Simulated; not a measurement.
# GaSb (F-43m): phonons and vibrational spectra, part 2 of 2

Aim: the vibrations of GaSb (F-43m), their spectra, and whether the structure is stable.

DFT PBEsol, scalar-relativistic, plane waves, PAW.

So far: The structure; Relaxation. The relaxed cell has a = 6.111 Å (conventional setting).

The database entry behind the starting cell differs from later determinations by our own check (about 0.4 % long), so it need not match the best structure at ambient conditions.

## (3) Tight relaxation

Phonons need a cell at rest on their own settings, so the relaxation is repeated with tight tolerances on forces and stress, using the mesh and the filling of the phonon run that follows.

Input file input.yaml:

```yaml
crystal:
  lattice:
    - [0.0, 3.0556126936, 3.0556126936]
    - [3.0556126936, 0.0, 3.0556126936]
    - [3.0556126936, 3.0556126936, 0.0]
  atoms:
    - { symbol: Ga, position: [0.0, 0.0, 0.0] }
    - { symbol: Sb, position: [0.25, 0.25, 0.25] }
kpoints:
  mp_grid: { grid: [14, 14, 14] }
hamiltonian:
  xc: pbesol
scf:
  occupations: { method: methfessel_paxton, width: 0.2 }
output:
  forces: true
  stress: true
  eigenvalues: true
relax:
  adjacent_minimum: "off"
  f_tol: 0.001
  max_steps: 60
  cell: { stress_tol: 0.01 }
```

Launch:

```bash
> dft run input.yaml --threads 4 --pin off --max-ram 8192MiB --backend cpu --events-out ev --progress --plain --runs-dir out
```

Numbers of over 12 decimals in the logs are rounded to 6 here.

What it wrote:

```text
[...]
Crystal: 2 atoms, lattice volume = 57.059 Å³
Basis set: ecut = 420 eV, 1139 PW (Γ), exchange–correlation on 60×60×60 points (8 copies of the dense FFT grid, shifted against one another)
Bands: 18, of which v1, the nominal top of the filled ones, is band 14 counted from 1 (13 counted from 0)
Symmetry: 24 space group operations
[...]
k-point 103: bands = [... 10 lower, -1.4172, 0.9103, 4.2549, 4.4674, 10.9221, 11.2205, 12.6689, 12.7117]
--- Relaxed structure (1 steps of the walk, 1 accepted, 1 SCFs on fresh bases) ---
[...]
cell:  # Å, volume = 57.0591 Å³
    - [0.0, 3.0556126936, 3.0556126936]
    - [3.0556126936, 0.0, 3.0556126936]
    - [3.0556126936, 3.0556126936, 0.0]
  atoms:
    - { symbol: Ga, position: [0.0, 0.0, 0.0] }
    - { symbol: Sb, position: [0.25, 0.25, 0.25] }
[key lines of the parts left out:]
SCF converged after 6 iterations
Free energy (F): -10151.534827 eV
Fermi energy:    7.663587 eV
P = ⅓ Tr σ = -0.0036 GPa (-0.036 kbar)
```

Elapsed: 4.3 s, on 4 threads of Intel Xeon at 2.60GHz (Ice Lake), shared host; peak memory 0.49 GiB.

Little changed from the start: no atom moved by 0.005 Å and no cell edge by 0.1 %.

Numbers from this step:

```
pressure : -0.003555 GPa
```

The forces vanish by symmetry and the pressure is -0.004 GPa, within the tolerances set. The cell now holds 28.53 Å³/atom.

## (4) Linear response at the zone centre

The zone centre is the only wavevector solved here; it holds the modes that light can see, as far as symmetry allows. No field response is asked, since the mesh shows no gap.

Changes to input.yaml since step 3:

```diff
@@ -15,9 +15,4 @@
 output:
-  forces: true
-  stress: true
   eigenvalues: true
-relax:
-  adjacent_minimum: "off"
-  f_tol: 0.001
-  max_steps: 60
-  cell: { stress_tol: 0.01 }
+phonons:
+  method: dfpt
```

What it wrote:

```text
zone centre: on kpoints.mp_grid the ground state, and the responses unless they are solved on pairs of k-points, stand on 244 of the mesh's 2744 k-points, reduced under 8 symmetry operations, with k and −k counted as one. Each operation leaves every solved displacement unchanged or reverses it
[...]
Crystal: 2 atoms, lattice volume = 57.059 Å³
Basis set: ecut = 420 eV, 1139 PW (Γ), exchange–correlation on 60×60×60 points (8 copies of the dense FFT grid, shifted against one another)
Bands: 18, of which v1, the nominal top of the filled ones, is band 14 counted from 1 (13 counted from 0)
Symmetry: 24 space group operations
k-points: 244 of 2744 (irreducible under 8 space group operations, time reversal used)
[...]
SCF iter   1: F=—  HF=-10151.537641 eV  |F-HF|=—  |Δ(HF+E_count)|=         —  Δρ=2.63e-3  dr2=5.27e-3  ethr=1.77e-3  ⟨swp⟩=5.1  Hψ=21094  notcnv=0
[...]
SCF iter   9: F=-10151.534827 eV  HF=-10151.534827 eV  |F-HF|=0.00e0  |Δ(HF+E_count)|=  3.64e-12  S|Δr|=    0.00e0  Δρ=5.30e-8  dr2=7.37e-13  ethr=1.00e-12  ⟨swp⟩=6.0  Hψ=18536  notcnv=0
SCF 1 converged in 9 iterations: F = -10151.534827 eV  dr2 = 7.37e-13
[...]
DFPT response loops at Γ: preconditioner auto → Kerker (q_TF=auto, 2.423 Å⁻¹) (partly filled bands, converged f_vac=0.077); β = 1.00, the filter's whole step (`scf.mixing.beta` (0.50) is not read by the response loops under this deck's `scf.mixing.preconditioner`; to damp them name `kerker` or `kerker_dos`, under which they read `scf.mixing.beta`, and type it under 1.00, their step now; both keys bind the ground state too); Broyden in place of MSR1
SCF converged after 9 iterations
[...]
Free energy (F): -10151.534827 eV
[...]
Internal energy: -10151.535205 eV  (E = F + TS)
E sigma→0 (E₀):  -10151.534922 eV
Entropy (-TS):   0.000378 eV (0.189 meV/atom)
Fermi energy:    7.663587 eV
[...]
--- Band table (eV; the first three rows and the last of 244) ---
  k-point 0: bands = [... 10 lower, -3.9209, 7.6062, 7.6062, 7.6062, 7.6084, 10.3756, 10.3756, 10.3756]
  k-point 1: bands = [... 10 lower, -3.8680, 6.4816, 7.5129, 7.5129, 8.4092, 10.5038, 10.5038, 10.5475]
  k-point 2: bands = [... 10 lower, -3.7114, 5.2795, 7.2884, 7.2884, 8.6161, 10.8079, 10.8079, 11.2114]
  k-point 243: bands = [... 10 lower, -1.4172, 0.9103, 4.2549, 4.4674, 10.9221, 11.2205, 12.6689, 12.7117]
--- Phonons (Γ-DFPT): 2 representative perturbations + reference, on 244 of 2744 k-points (Σ response iterations 6) ---
  k mesh reduced under 8 symmetry operations, with k and −k counted as one. Each operation leaves every solved displacement unchanged or reverses it
  ASR residual: 1.994e-5 → 0.000e0 eV/Å²; symmetrization residual: 2.328e-5 eV/Å²
  ASR residual per site (eV/Å²): 8.90e-6 1.99e-5
  Γ frequencies (cm⁻¹): 0.00 0.00 0.00 218.74 218.74 218.74
  non-analytic LO–TO correction: not included (Born effective charges unavailable; polar crystals: no LO–TO splitting at Γ)
```

The job ended after 17 s (4 threads; peak memory 1 GiB; 61 s of CPU time).

Reading the cycles: dr2 is the Hartree energy of the density residual (eV), the measure of convergence; HF is the Harris–Foulkes estimate of the energy, which meets the free energy F at convergence.

Numbers from this step:

```
sum-rule residual before enforcement                    : 1.99e-5 eV/Å²
point group                                             : -43m
highest optical mode at the zone centre (no LO-TO term) : 218.7 cm⁻¹
lowest optical zone-centre mode                         : 218.7 cm⁻¹
```

Patterns of degenerate modes are one choice out of their space. The modes at Γ (shares of kinetic energy by element, %):

```tsv
mode	frequency (cm⁻¹)	symmetry	Ga %	Sb %
1	0.0	acoustic	36	64
2	0.0	acoustic	36	64
3	0.0	acoustic	36	64
4	218.7	T2	64	36
5	218.7	T2	64	36
6	218.7	T2	64	36
```

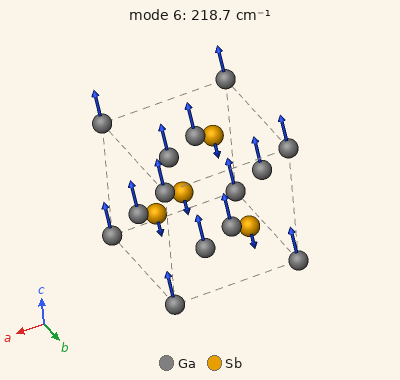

Displacement patterns of mode 6 at Γ; arrows are exaggerated. Some periodic images of atoms are drawn too.

Before it was imposed, the acoustic sum rule was missed by 2.0e-5 eV/Å². Small misses are needed for a sound result but don't prove that mesh and cutoff are converged. The lowest optical mode is real, 219 cm⁻¹.

## (5) Results

| Item | Value |
| --- | --- |
| space group after relaxation (within 0.01 Å) | F-43m |
| volume per atom | 28.5 Å³ |
| electronic character | no gap on this mesh |
| highest optical mode at the zone centre (no LO-TO term) | 219 cm⁻¹ |
| lowest optical zone-centre mode | 219 cm⁻¹ |
| imaginary modes at Γ (the only wavevector solved) | none |

The structure is stable against zone-centre distortions, since no mode there is imaginary; other wavevectors were not solved, so zone-boundary instabilities are untested. The optical modes at Γ form one degenerate level at 219 cm⁻¹. No dispersion was computed. Where the functional closes the gap at Γ, the partly filled states at that one point of a Γ-centred mesh soften the zone-centre modes by up to a few per cent. With no gap, or one that is small against the smearing, the frequencies hang on the k mesh and the smearing, most of all near Kohn anomalies. A semilocal functional can close a gap that the real compound would have, so the metallic treatment may be an artefact of the level. Spin-orbit coupling is left out, which can matter for the heavy elements here. These are harmonic frequencies at zero temperature: anharmonic shifts, linewidths and thermal expansion are left out.

[Logs are printed without paths, hosts, clocks, repeated set-up lines and the standing remarks that a program may print on its own settings, such as how far it seeks lower states.]

[Hosts, paths, dates, database ids (printed as entryN), source tags and the programs' standing remarks are cut or masked in the printed files.]
